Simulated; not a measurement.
# NaI (Fm-3m): H_i (bond centre, by I), q = −1, part 2 of 2

Wanted: the geometry of H_i (bond centre, by I) at charge −1 in NaI (Fm-3m), and the states that it brings. We take a cell of 54 host atoms with 1 H put in.

Plane-wave PAW DFT, PBEsol; relaxation and single points of a defect supercell at fixed charge in a uniform background.

So far: Starting point; Geometry, PBEsol.

### Step 3. Single point

Level of this step: plane-wave PAW DFT, PBEsol; single point of a charged defect supercell on the structure relaxed with PBEsol; PAW set soft_1.

The relaxed structure is kept and the sampling changed to a 2×2×2 shifted mesh. This run also reports how far each state near the gap is spread.

The sampling is now a 2×2×2 shifted mesh.

Input file qm1.point/input.yaml:

```yaml
crystal:
  checkpoint: "../qm1.relax.run"
  host: checkpoint
total_charge: -1
basis:
  ecutwfc: 420
  xc_grid: 2
hamiltonian:
  xc: pbesol
  pseudopotentials: { kind: paw, paw: { folder: soft_1 }, xc_functional: pbe }
kpoints:
  mp_grid: { grid: [2, 2, 2], shift: [0.5, 0.5, 0.5] }
scf:
  occupations: { method: fermi_dirac, width: 0.01 }
  max_iter: 80
output:
  forces: true
  eigenvalues: true
  charged_corrections:
    epsilon: 3.48
    static_epsilon: 7.34
    defect_position: [0.41715, 0.58285, 0.58285]
  eigenstates: { localisation: true }
  populations: true
  band_densities: [{ bands: [v1, v1] }, { bands: [c1, c1] }]
  write_density: true
  write_potential: true
  volumetric_format: npy
checkpoint:
  read: "../qm1.relax.run"
  write: "../qm1.point.run"
  compress: false
  write_wavefunctions: false
  write_every: 100000
```

Run with:

```
dft run input.yaml --threads 4 --pin off --max-ram 15073MiB --backend cpu --events-out ev --progress --plain --runs-dir out
```

Numbers of over 12 decimals in the logs are rounded to 6 here.

Output:

```text
[...]
crystal.checkpoint: the structure is that of <dir>, a `relax` run, at its step 17: its result, under pbesol at a charge of -1 e; 55 atoms read, 0 with a starting moment; crystal.structure_sha256 for this input is
[...]
Crystal: 55 atoms, lattice volume = 1771.634 Å³
Basis set: ecut = 420 eV, 34621 PW (Γ), exchange–correlation on 192×192×192 points (8 copies of the dense FFT grid, shifted against one another)
Bands: 423, of which v1, the nominal top of the filled ones, is band 352 counted from 1 (351 counted from 0)
Symmetry: 1 space group operations
[...]
k-points: 4 of 8 (time reversal used)
[...]
Stability of the state it starts from, as read at its close in the unpolarized treatment: not read negative (Ritz values of 1 − χ₀K, real part plus size of imaginary part, from 1.1 to 1.6, by its mixing steps under no symmetry)
[...]
iter 1 solved again at ethr=1.16e-6 eV; its pass at ethr=3.10e-3 eV (dr2=8.14e-3 eV) is discarded
[...]
SCF iter   6: F=-240599.401268 eV  HF=-240599.401268 eV  |F-HF|=8.03e-9  |Δ(HF+E_count)|=   1.07e-8  Δρ=1.27e-6  dr2=3.81e-8  ethr=1.42e-11  ⟨swp⟩=21.8  Hψ=15269  notcnv=0
SCF 1 converged in 6 iterations: F = -240599.401268 eV  dr2 = 3.81e-8
[...]
SCF converged after 6 iterations
Free energy (F): -240599.401268 eV
[...]
Internal energy: -240599.401268 eV  (E = F + TS)
E sigma→0 (E₀):  -240599.401268 eV
Fermi energy:    6.021612 eV
[...]
--- Forces (eV/Å), atoms counted from 1 ---
  atom   1  Na     0.00446674    -0.00030592    -0.00154086
  atom   2  I     -0.00137697    -0.00339248    -0.00440782
  [... 9 atoms left out ...]
  atom  12  I      0.00682270     0.01075438     0.00963630
  [... 15 atoms left out ...]
  atom  28  I     -0.00721532     0.02484067     0.02623502
  atom  29  Na     0.00596544    -0.02045902     0.01069898
  atom  30  I     -0.00167582    -0.00193980     0.00345369
  [... 2 atoms left out ...]
  atom  33  Na     0.00700851     0.01053927    -0.02069403
  atom  34  I     -0.00204764     0.00253862    -0.00206243
  atom  35  Na    -0.00399192    -0.01319653    -0.01337863
  [... 11 atoms left out ...]
  atom  47  Na     0.00252966     0.00069622     0.00111175
  [... 3 atoms left out ...]
  atom  51  Na     0.00381087     0.00077656    -0.00364385
  [... 3 atoms left out ...]
  atom  55  H     -0.02403419    -0.02696865    -0.02699359
  max |Σ_I F_I| component: 6.49e-6 eV/Å
--- Charged-cell corrections in eV (Makov–Payne, q = -1.000 e, ε = 3.480 of the electrons, 7.340 with the ions) ---
[...]
E_corr1          = +0.493845  (monopole, q²α_M/2εL)
  F Makov-Payne    = n/a  (the rows are of the electrons' constant alone; dft place-levels tells what screens the charge)
[...]
--- Band table (eV) ---
[...]
[... further k-points left out ...]
--- Löwdin populations: 55 sites ---
  site symbol       q [e]
     0     Na      8.3951
     1      I     17.5752
  [... 9 atoms left out ...]
    11      I     17.5738
  [... 15 atoms left out ...]
    27      I     17.5739
    28     Na      8.3752
    29      I     17.5770
  [... 2 atoms left out ...]
    32     Na      8.3751
    33      I     17.5770
    34     Na      8.3756
  [... 11 atoms left out ...]
    46     Na      8.3958
  [... 3 atoms left out ...]
    50     Na      8.3958
  [... 3 atoms left out ...]
    54      H      1.6266
  spilling = 0.001788 (of n_electrons = 704.000000)
--- Band densities, each state counted as filled ---
  window                                       electrons  max residual (eV)  cut levels
  bands: [v1, v1]                               2.000000             3.4e-9           0
  bands: [c1, c1]                               2.000000             4.3e-4           0
```

Elapsed: 4.3 min, on 4 threads of Arm Neoverse V1, shared host; peak memory 11 GiB.

Reading the cycles: dr2 is the Hartree energy of the density residual (eV), the measure of convergence; HF is the Harris–Foulkes estimate of the energy, which meets the free energy F at convergence.

Under PBEsol at a 2×2×2 shifted mesh the largest force component on this structure is 0.03 eV/Å.

States next to the filling edge at the first k-point, on the run's own zero (eigenstates.tsv). The participation number counts the atoms that a state is spread over, of 55; bands count from 0.

```csv
spin,band,energy (eV),occupation,participation,largest share on,share
both,346,3.116,2.00,14.5,I40,0.10
both,347,3.170,2.00,20.9,I10,0.12
both,348,3.171,2.00,20.7,I10,0.12
both,349,3.300,2.00,19.7,I28,0.11
both,350,3.302,2.00,19.1,I2,0.11
both,351,4.778,2.00,3.2,H55,0.53
both,352,7.164,0.00,51.9,Na39,0.03
both,353,8.092,0.00,41.8,Na35,0.06
both,354,8.179,0.00,38.6,Na37,0.08
both,355,8.191,0.00,37.7,Na43,0.05
both,356,8.192,0.00,37.6,Na1,0.06
```

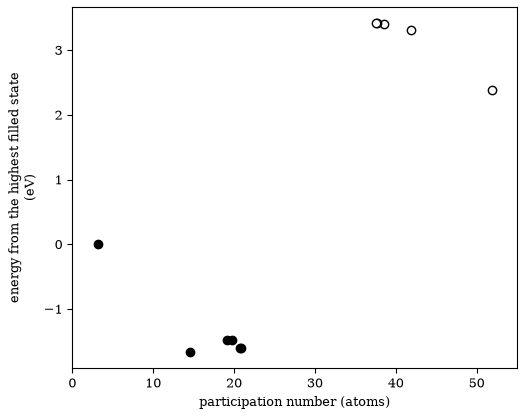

States next to the filling edge at the first k-point: energy against spread. Filled marks are occupied, open marks empty.

Under PBEsol at the first k-point of a 2×2×2 shifted mesh, the highest filled state is spread over 3 of 55 atoms, and the lowest empty one, 2.39 eV above it, is spread over 52 of 55 atoms.

Löwdin populations of the atoms near the centre, and their excess over far atoms of the same element, which can also hold differences between inequivalent host sites (the log counts sites from 0):

```csv
atom,distance from the centre (Å),electrons,excess
Na35,1.37,8.376,-0.019
I28,1.87,17.574,-0.001
H55,2.20,1.627,-
Na29,3.14,8.375,-0.019
Na33,3.15,8.375,-0.019
I30,3.56,17.577,0.002
I34,3.56,17.577,0.002
Na47,3.66,8.396,0.001
```

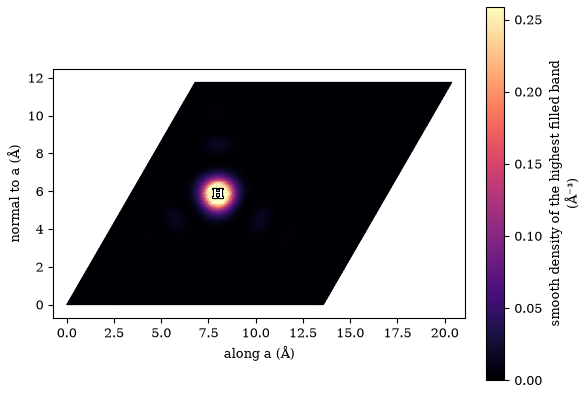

Smooth density of the highest filled band in the ac plane at fractional y = 0.583, through the centre, with atoms of H within 0.45 Å of it.

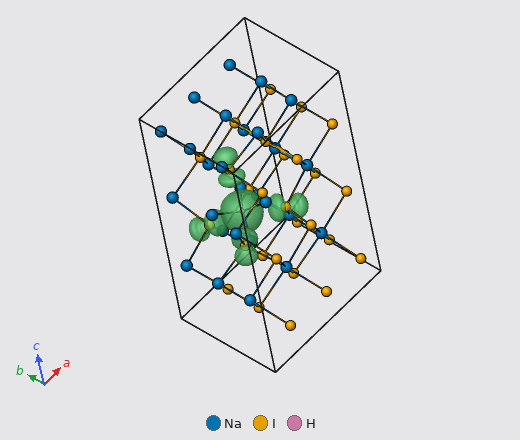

Surface of smooth density of the highest filled band = 0.015 Å⁻³, which holds about 70 % of the integral of its size. H lies hidden behind other atoms in this view.

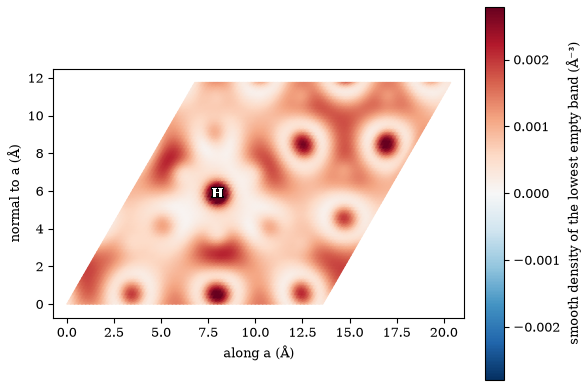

Smooth density of the lowest empty band in the ac plane at fractional y = 0.583, through the centre, with atoms of H within 0.45 Å of it.

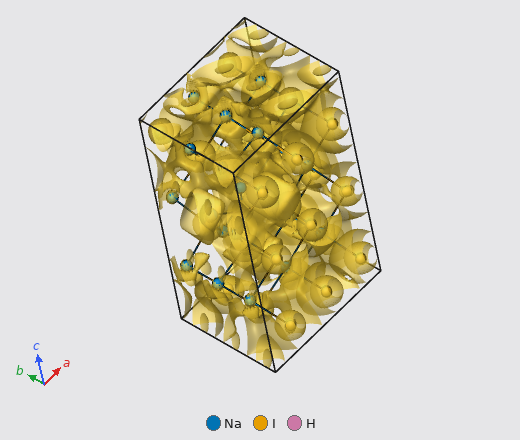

Surfaces of smooth density of the lowest empty band = ±0.0014 Å⁻³, which hold about 50 % of the integral of its size. The two colours are the two signs. H lies hidden behind other atoms in this view.

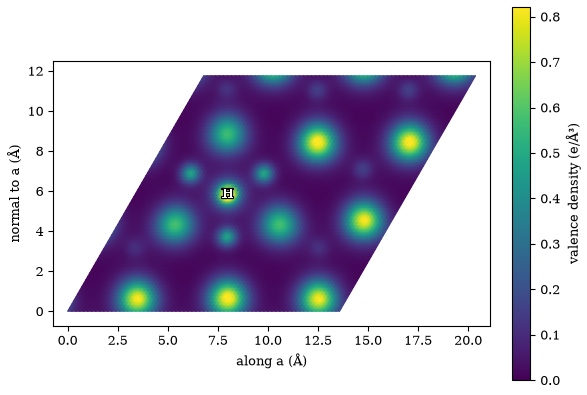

Valence density in the ac plane at fractional y = 0.583, through the centre, with atoms of H within 0.45 Å of it. It is the smooth field of the valence electrons, not physical close to the nuclei.

From the caveats of place-levels on the PBEsol run of this state at a 2×2×2 shifted mesh, each cut to its opening words:

- charge −1: its alignment with the host at atomic sites is doubtful: the cell is too small to show whether the defect's potential has decayed: take a larger one
- charge −1: its displacements don't fall off away from the defect: farther atoms stand 0.1 Å off the host's places

### Step 4. Results

- charge: −1
- total moment: none, the run has no spin polarisation
- energy gained in the first finished relaxation of this state as set up: 3.47 eV, from the start as set up
- largest displacement from the places given at the start: 2.20 Å
- neighbours of H55: Na 2.22, Na 2.24, Na 2.24, Na 2.24, I 3.17, I 3.18, I 3.18, I 3.23 Å
- correction by place-levels, image charge and alignment (PBEsol): 0.20 eV
- highest filled state at the first k-point: spread over 3 of 55 atoms
- lowest empty state at the first k-point: 2.39 eV above it, spread over 52 of 55 atoms

**Reading.** At charge −1 the cell relaxes by 3.47 eV from its start (a figure that depends in part on that start) in its first finished relaxation; after the last one (PBEsol) atoms stand up to 2.20 Å from the places given at the start; at the first k-point the highest filled state is spread over 3 of 55 atoms and the lowest empty one lies 2.39 eV above it. place-levels (PBEsol) holds charge −1 at 0 μB, and puts (0/−1) at 2.04 eV (no change of the lowest state) above the valence top, with a gap of 3.59 eV. The energy fell by 3.470 eV from the randomly displaced start; against the sites as typed, H55 ends farthest off, by 2.20 Å, once the mean shift is taken out. H55 ends 2.20 Å from where it was put, so the defect's name tells the start alone. Against a neutral run at the same places, place-levels reads the difference in charge as narrow (1.05 Å where it is widest against the cell, wide from 1.92 Å); the carrier so read can be that of either run. Limits: PBEsol makes the gap too small and tends to spread out bound carriers; spin–orbit coupling, which can matter with heavy atoms, is left out.

[Logs are printed without paths, hosts, clocks, repeated set-up lines and the standing remarks that a program may print on its own settings, such as how far it seeks lower states.]

[Hosts, paths, dates, database ids (printed as entryN), source tags and the programs' standing remarks are cut or masked in the printed files.]

[A defect's name tells the site on which it was built; relaxed atoms can leave that site.]

[For some hosts the program warned that the k-mesh of the response run may be too coarse for force constants and the static dielectric constant; such warnings are not shown here.]
